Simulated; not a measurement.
# V_O in ZnO (P6_3mc), charge −1, part 2 of 2

How does the lattice of ZnO (P6_3mc) respond to V_O at charge −1, and which states lie at the filling edge? The model is a cell of 32 host atoms with 1 O taken out.

Plane-wave PAW DFT, r2SCAN; relaxation and single points of a defect supercell at fixed charge in a uniform background.

So far: Set-up; Relaxing the atoms, r2SCAN.

## 2. Relaxing the atoms, r2SCAN (continued)

Level of this step: plane-wave PAW DFT, r2SCAN; relaxation of all atoms of a defect supercell at fixed charge in a uniform background; PAW set soft_1.

Step by step:

```
step  energy less that of the first step (eV)  largest force component (eV/Å)
   1                                   0.0000                          1.6515
   2                                  -0.6924                          0.9350
   3                                  -1.0943                          0.1860
   4                                  -1.1142                          0.0584
   5                                  -1.1176                          0.0275
   6                                  -1.1181                          0.0084
```

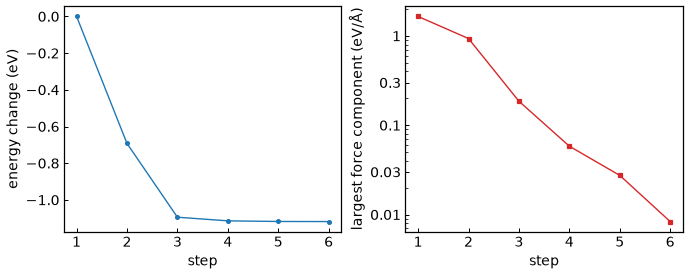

Energy and largest force along the relaxation.

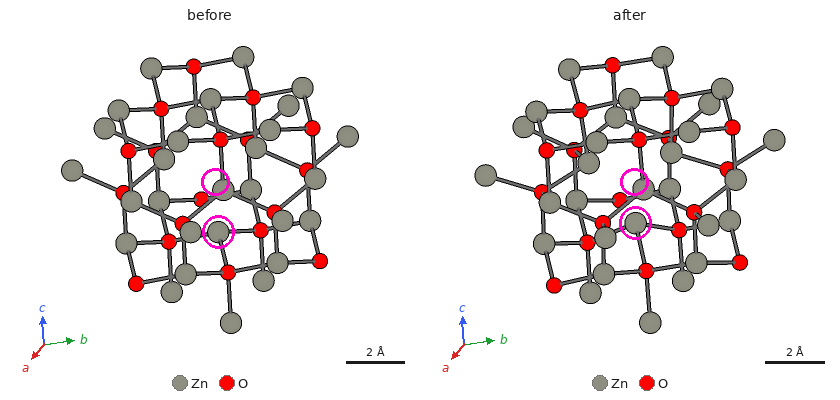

Before and after: the atoms that start within 5 Å of the centre. Zn9, which moves most, is ringed if it is among them. A ring with no atom in it marks the empty centre.

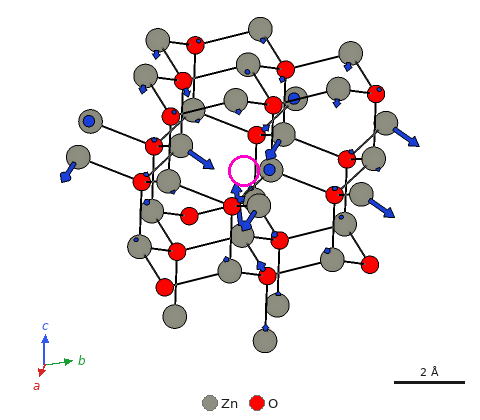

Displacements in the relaxation from the typed sites near the centre, exaggerated, the mean shift taken out; the longest in the cell stands for 0.35 Å. A ring marks the centre wherever it is empty.

The atoms that moved most (Å, from the sites as typed, ahead of the random displacement, the mean shift of all atoms taken out):

```csv
atom,dx,dy,dz,length
Zn9,-0.044,-0.060,0.339,0.347
Zn6,-0.038,0.203,-0.147,0.253
Zn13,0.210,-0.073,-0.095,0.242
Zn29,-0.188,-0.032,-0.063,0.201
O27,-0.065,-0.059,0.057,0.105
O8,0.015,0.028,-0.072,0.079
Zn5,0.002,-0.012,-0.076,0.077
Zn20,0.036,-0.002,-0.066,0.075
```

The relaxed structure:

```xyz
31
Lattice="6.4698 0.0000 0.0000 -3.2349 5.6030 0.0000 0.0000 0.0000 10.4244" Properties=species:S:1:pos:R:3 pbc="T T T"
Zn    1.6248    0.9155    2.6320
Zn   -0.0220    1.8593    0.0138
O     1.5894    0.9376    4.6152
O     0.0069    1.8585    1.9780
Zn    1.6140    0.9113    7.7469
Zn   -0.0428    2.0595    5.0703
O     1.5988    0.9108    9.7669
O     0.0105    1.8849    7.1225
Zn   -0.0494    3.6646    2.9500
Zn   -1.6254    4.6600    0.0424
O    -1.5987    4.6309    2.0227
Zn    0.0248    3.7260    7.8117
Zn   -1.4123    4.5854    5.1214
O    -0.0154    3.7228    9.7916
O    -1.5950    4.6444    7.1487
Zn    4.8642    0.9025    2.6544
Zn    3.2149    1.8578   -0.0242
O     4.8616    0.9243    4.6206
O     3.2349    1.8501    1.9636
Zn    4.8835    0.9207    7.7568
Zn    3.2412    1.8719    5.1900
O     4.8433    0.9088    9.7769
O     3.2405    1.8663    7.2114
Zn    3.2254    3.7097    2.6537
Zn    1.5834    4.6559    0.0551
O     3.2212    3.7797    4.6365
O     1.5475    4.5992    2.0393
Zn    3.2569    3.7386    7.7868
Zn    1.4245    4.6267    5.1539
O     3.2226    3.7405    9.8035
O     1.6300    4.6524    7.1862
```

The largest force component ends at 0.0084 eV/Å, within the tolerance of 0.02 eV/Å. The energy fell by 1.12 eV, counted from the randomly displaced start.

Neighbours of the ideal centre at the end:

```csv
atom,distance (Å)
Zn9,1.638
Zn13,1.733
Zn6,1.745
Zn29,1.774
O27,3.103
O8,3.140
O11,3.151
O15,3.152
O31,3.203
```

## 3. Levels and charges at this geometry

The relaxed structure is kept and the sampling changed to a 2×2×2 shifted mesh. This run also reports how far each state near the gap is spread, and the spin density at the nuclei.

The sampling is now a 2×2×2 shifted mesh.

File qm1_M1.point/input.yaml:

```yaml
crystal:
  checkpoint: "../qm1_M1.relax.run"
  host: checkpoint
total_charge: -1
basis:
  ecutwfc: 500
  xc_grid: 2
hamiltonian:
  xc: r2scan
  pseudopotentials: { kind: paw, paw: { folder: soft_1 } }
kpoints:
  mp_grid: { grid: [2, 2, 2], shift: [0.5, 0.5, 0.5] }
magnetization:
  spin_polarized: true
  initial_magnetization: 1
  spin_locking: { lock_magnetization: hard }
scf:
  occupations: { method: fermi_dirac, width: 0.01 }
  max_iter: 60
output:
  forces: true
  eigenvalues: true
  charged_corrections:
    epsilon: [5.3, 5.3, 5.34]
    static_epsilon: [10.07, 10.07, 10.93]
    defect_position: [0.333333, 0.666667, 0.439946]
  eigenstates: { localisation: true }
  populations: true
  efg: {}
checkpoint:
  read: "../qm1_M1.relax.run"
  write: "../qm1_M1.point.run"
  compress: false
  write_wavefunctions: false
  write_every: 100000
```

Launch:

```sh
$ dft run input.yaml --threads 4 --pin off --max-ram 7536MiB --backend cpu --events-out ev --progress --plain --runs-dir out
```

Numbers of over 12 decimals in the logs are rounded to 6 here.

The log of the run:

```text
[...]
crystal.checkpoint: the structure is that of <dir>, a `relax` run, at its step 6: its result, under r2scan at a charge of -1 e; 31 atoms read, 0 with a starting moment; crystal.structure_sha256 for this input is
[...]
Crystal: 31 atoms, lattice volume = 377.888 Å³
Basis set: ecut = 500 eV, 9573 PW (Γ), exchange–correlation on 96×96×160 points (8 copies of the dense FFT grid, shifted against one another)
Bands: 173, of which v1, the nominal top of the filled ones, is band 142 counted from 1 (141 counted from 0)
Symmetry: 1 space group operations
[...]
k-points: 4 of 8 (time reversal used)
[...]
Stability of the state it starts from, as read at its close in the collinear treatment: not read, because the mixer in use, unlike msr1, does not test its closes by its own steps (another_mixer); its run was given moments
Starting moments: Σ|m| = 1 μB on 31 of 31 sites; this step starts from the density that it was given
[...]
SCF iter  14: F=-61739.160382 eV  HF=-61739.160382 eV  |F-HF|=1.54e-8  |Δ(HF+E_count)|=   1.50e-9  Δρ=1.32e-6 (↑1.32e-6 ↓1.20e-6)  dr2=1.09e-8  dr2_τ=5.77e-11  dr2_m=8.22e-11  M=1.000 μB ∫|m|=1.035 μB  ethr=1.07e-11  ⟨swp⟩=3.0  Hψ=3559  notcnv=0
SCF 1 converged in 14 iterations: F = -61739.160382 eV  dr2 = 1.09e-8
[...]
this state was not tested for a lower state beside it, because the mixer in use, unlike msr1, does not test its closes by its own steps (another_mixer; see scf.mixing.algorithm and scf.lower_state_search)
SCF converged after 14 iterations
Magnetization: 1.0000 μB (142.0000 up, 141.0000 down)
Absolute magnetization: 1.0503 μB (∫|ρ↑−ρ↓|, with the PAW one-centre terms)
[...]
Per-site moments (μB) at R_I (Å): [(0.00264951, 0.815920), (0.0036972, 0.810333), (0.035401, 0.817916), [... 28 left out ...]
Free energy (F): -61739.160382 eV
[...]
Internal energy: -61739.160382 eV  (E = F + TS)
E sigma→0 (E₀):  -61739.160382 eV
Fermi energy:    9.359390 (↑ 9.695490, ↓ 8.038232) eV
[...]
--- Forces (eV/Å), atoms counted from 1 ---
  atom   1  Zn    -0.01481304     0.00224244    -0.15325190
  atom   2  Zn     0.06839158    -0.02439971    -0.12515547
  [... 1 atom left out ...]
  atom   4  O     -0.08649581     0.06048749     0.38196880
  [... 1 atom left out ...]
  atom   6  Zn     0.20705073    -0.12525634     0.41622644
  [... 1 atom left out ...]
  atom   8  O      0.01068817    -0.01671100    -0.31703642
  atom   9  Zn     0.07760618     0.15648827    -0.45924503
  [... 1 atom left out ...]
  atom  11  O      0.09414606    -0.10446417     0.28324762
  [... 1 atom left out ...]
  atom  13  Zn    -0.29446537     0.03493473     0.22698138
  [... 1 atom left out ...]
  atom  15  O      0.13192949    -0.00277003    -0.35922012
  [... 11 atoms left out ...]
  atom  27  O     -0.00082155     0.06194841     0.25266546
  [... 1 atom left out ...]
  atom  29  Zn     0.31403084    -0.14967119     0.18144352
  [... 1 atom left out ...]
  atom  31  O     -0.05606096    -0.00386859    -0.42490241
  max |Σ_I F_I| component: 2.85e-3 eV/Å
--- PAW observables at the nuclei: V_zz in 10²¹ V/m², potentials from the cell's mean, atoms counted from 1 ---
  [... 6 lines on atoms farther from the defect left out ...]
  atom   4  O  V_zz =    +1.490921   η = 0.6870   by run symmetry: allowed
            electrostatic potential = -623.852701 V   contact ρ = 2156.432097 e/Å³   contact ρ_s (e/Å³): all electrons +0.928338, valence +0.931263
  [... 2 lines on atoms farther from the defect left out ...]
  atom   6  Zn V_zz =    -1.758819   η = 0.5824   by run symmetry: allowed
[...]
atom   8  O  V_zz =    +1.445150   η = 0.6827   by run symmetry: allowed
[...]
atom   9  Zn V_zz =    +1.147554   η = 0.6844   by run symmetry: allowed
[...]
atom  11  O  V_zz =    +1.757072   η = 0.6101   by run symmetry: allowed
[...]
atom  13  Zn V_zz =    -0.588228   η = 0.4037   by run symmetry: allowed
[...]
atom  15  O  V_zz =    +1.516680   η = 0.6788   by run symmetry: allowed
[...]
atom  27  O  V_zz =    +1.676497   η = 0.4481   by run symmetry: allowed
[...]
atom  29  Zn V_zz =    -1.949477   η = 0.3561   by run symmetry: allowed
[...]
atom  31  O  V_zz =    +1.403119   η = 0.8908   by run symmetry: allowed
[...]
F Makov-Payne    = n/a  (the rows are of the electrons' constant alone; dft place-levels tells what screens the charge)
[...]
--- Band table (eV; the first three rows and the last of 8) ---
[...]
[... further k-points left out ...]
--- Löwdin populations: 31 sites ---
  site symbol       q [e]    m [muB]
     0     Zn     10.5612     0.0268
     1     Zn     10.5527     0.0289
  [... 1 atom left out ...]
     3      O      7.3265     0.0241
  [... 1 atom left out ...]
     5     Zn     10.8407     0.0843
  [... 1 atom left out ...]
     7      O      7.3310     0.0187
     8     Zn     10.8427     0.0300
  [... 1 atom left out ...]
    10      O      7.3289     0.0186
  [... 1 atom left out ...]
    12     Zn     10.7992     0.0192
  [... 1 atom left out ...]
    14      O      7.3305     0.0164
  [... 11 atoms left out ...]
    26      O      7.3259     0.0197
  [... 1 atom left out ...]
    28     Zn     10.8428     0.1097
  [... 1 atom left out ...]
    30      O      7.3330     0.0231
  spilling = 0.010770 (of n_electrons = 283.000000)
```

It took 89 s on 4 threads of Arm Neoverse V1, shared host; peak memory 2.1 GiB; 5.5 min of CPU time.

In the SCF lines HF is the Harris–Foulkes energy and dr2 the Hartree energy of the density residual, in eV; the loop may stop once dr2 is under the threshold and the program's other checks hold. Hψ counts applications of the Hamiltonian.

Under r2SCAN at a 2×2×2 shifted mesh the largest force component on this structure is 0.46 eV/Å, so it isn't at rest in these settings.

From eigenstates.tsv, first k-point; energies on the run's zero. The participation number counts the atoms that a state is spread over, of 31; bands count from 0.

```
spin  band  energy (eV)  occupation  participation  largest share on  share
down   135        5.885        1.00           24.0                O7   0.07
down   136        5.905        1.00           19.9               O14   0.12
down   137        5.969        1.00           23.1               O19   0.08
down   138        6.186        1.00           24.1               O23   0.07
down   139        6.260        1.00           19.9               O22   0.09
down   140        6.696        1.00           13.6               Zn9   0.12
down   141        9.640        0.00           14.5              Zn29   0.16
down   142       10.408        0.00           15.0              Zn13   0.15
down   143       10.506        0.00           18.5               Zn6   0.11
down   144       11.170        0.00           23.6               Zn9   0.09
down   145       11.904        0.00           25.8              Zn28   0.06
  up   136        5.875        1.00           20.0               O14   0.12
  up   137        5.931        1.00           23.5               O19   0.08
  up   138        6.152        1.00           24.2               O23   0.07
  up   139        6.221        1.00           19.7               O22   0.09
  up   140        6.594        1.00           14.3               Zn6   0.11
  up   141        9.309        1.00           12.3              Zn29   0.17
  up   142       10.315        0.00           15.8              Zn13   0.15
  up   143       10.413        0.00           17.8               Zn6   0.11
  up   144       11.030        0.00           24.7               Zn9   0.08
  up   145       11.822        0.00           26.3              Zn28   0.06
  up   146       11.934        0.00           22.9              Zn10   0.08
```

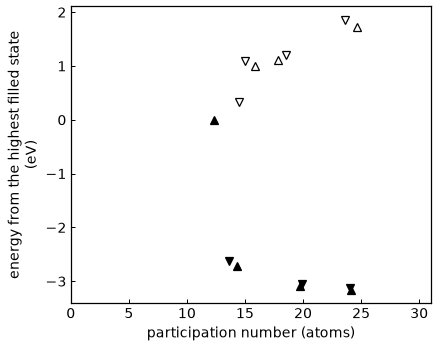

States next to the filling edge at the first k-point: energy against spread. Filled marks are occupied, open marks empty; triangles up and down are the spins.

Under r2SCAN at the first k-point of a 2×2×2 shifted mesh, the highest filled state is spin up, spread over 12 of 31 atoms, and the lowest empty one, 0.33 eV above it, is spin down, spread over 14 of 31 atoms.

Valence electrons by atom (Löwdin), nearest atoms first, with the excess over far atoms of the same element, which can also hold differences between inequivalent host sites (the log counts sites from 0):

```
atom  distance from the centre (Å)  electrons  excess
 Zn9                          1.64     10.843   0.289
Zn13                          1.73     10.799   0.245
 Zn6                          1.74     10.841   0.287
Zn29                          1.77     10.843   0.289
 O27                          3.10      7.326  -0.003
  O8                          3.14      7.331   0.002
 O11                          3.15      7.329   0.000
 O15                          3.15      7.331   0.002
```

The atoms' spheres hold 0.39 of the 1 μB, none over 0.04 μB.

Contact couplings A = (2/3) μ0 ge μB gN μN ρs / (2S h), for each element's most abundant magnetic isotope:

```
atom  isotope  distance from the centre (Å)  contact spin density (e/Å³)  A (MHz)
Zn29     67Zn                          1.77                         5.92    246.0
 Zn6     67Zn                          1.74                         4.79    198.9
 O18      17O                          3.23                         1.74   -156.0
  O4      17O                          3.21                        0.928    -83.4
 O31      17O                          3.20                        0.720    -64.7
 O22      17O                          6.10                        0.714    -64.1
  O7      17O                          6.10                        0.691    -62.1
 Zn9     67Zn                          1.64                         1.48     61.6
 O19      17O                          4.55                        0.681    -61.2
 O30      17O                          6.12                        0.678    -60.9
```

From the caveats of place-levels on the r2SCAN run of this state at a 2×2×2 shifted mesh, each cut to its opening words:

- charge −1 (1 μB): it parts from the run at its places by a charge that spreads by about 2 Å along one vector (1 Å or more is wide), by its potential at epsilon [5.3, 5.3, 5.34], [...]
- charge −1 (1 μB): a band-filling correction moves a carrier to the host's band edge, which changes its energy by -1.478 eV
- charge −1 (1 μB): its alignment with the host at atomic sites is doubtful: the mean over the far sites moves by -0.2790 eV from their farther parts to their nearer, more than [...]
- charge −1 (1 μB): the host's ions (past the first shell or, of a walk that freed a part, those that it held) aren't shown at rest: they stand up to 0.108 Å off their sites, 1.54 [...]
- charge −1 (1 μB): its displacements don't fall off away from the defect: farther atoms stand 0.046 Å off the host's places
- charge −1 (1 μB): flagged: stability check not made

## 4. Outcome

| Item | Value |
| --- | --- |
| charge | −1 |
| total moment | 1.00 μB, locked in the input |
| energy gained in the first finished relaxation of this state as set up | 1.12 eV, from the randomly displaced start |
| largest displacement from the ideal sites | 0.35 Å |
| atoms nearest to the centre | Zn 1.64, Zn 1.73, Zn 1.74, Zn 1.77, O 3.10, O 3.14, O 3.15, O 3.15 Å |
| highest filled state at the first k-point | spin up, spread over 12 of 31 atoms |
| lowest empty state at the first k-point | 0.33 eV above it, spin down, spread over 14 of 31 atoms |

What this shows: At charge −1 the cell relaxes by 1.12 eV from its start (a figure that depends in part on that start) in its first finished relaxation; after the last one (r2SCAN) atoms stand up to 0.35 Å from the ideal sites; at the first k-point the highest filled state is spread over 12 of 31 atoms and the lowest empty one lies 0.33 eV above it. place-levels (r2SCAN) holds charge −1 at 1 μB, and puts (0/−1) at 1.52 eV (with band filling) above the valence top, with a gap of 1.23 eV. The energy fell by 1.118 eV from the randomly displaced start; against the sites as typed, Zn9 ends farthest off, by 0.35 Å, once the mean shift is taken out. Against a neutral run at the same places, place-levels reads the difference in charge as wide (2.04 Å where it is widest against the cell, wide from 0.97 Å); the carrier so read can be that of either run. Under r2SCAN at a 2×2×2 shifted mesh, the place-levels run that reads this state adds a band-filling term of -1.48 eV, which it does where it finds carriers beyond a band edge of the host. Under r2SCAN the spin or a carrier reads as spread out; as far as it is, those hyperfine couplings shrink as the cell grows and aren't those of a centre alone. What this leaves open: the images are only 6.5 Å apart; r2SCAN makes the gap too small and tends to spread out bound carriers; force components of up to 0.46 eV/Å remain in a run at the final settings.

[Logs are printed without paths, hosts, clocks, repeated set-up lines and the standing remarks that a program may print on its own settings, such as how far it seeks lower states.]

[Hosts, paths, dates, database ids (printed as entryN), source tags and the programs' standing remarks are cut or masked in the printed files.]

[A defect's name tells the site on which it was built; relaxed atoms can leave that site.]

[For some hosts the program warned that the k-mesh of the response run may be too coarse for force constants and the static dielectric constant; such warnings are not shown here.]
